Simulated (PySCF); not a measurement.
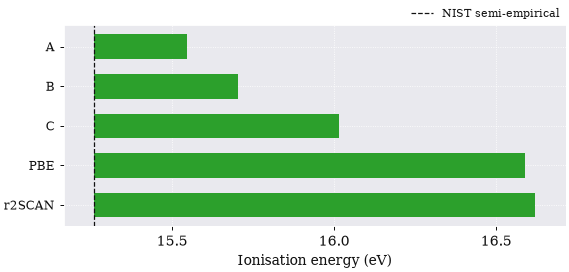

The ionisation energy of Tc⁺ ([Kr] 4d⁵ 5s → [Kr] 4d⁵) by several methods, in rising order. PySCF, jorge-DZP-DKH, spin-free X2C-1e, unrestricted single determinants, no spin-orbit coupling. Methods marked “valence” freeze 36 core electrons. The lettered entries are HF, MP2 valence and SCS-MP2 valence in some order.

Q: Match the letters to the methods.

A: A is HF (15.55 eV); B is SCS-MP2 valence (15.70 eV); C is MP2 valence (16.01 eV). The values run from 15.55 eV (HF) to 16.62 eV (r2SCAN). The NIST semi-empirical value is 15.26 eV; nearest to it come HF (+0.29) and SCS-MP2 valence (+0.44), furthest r2SCAN (+1.36 eV).
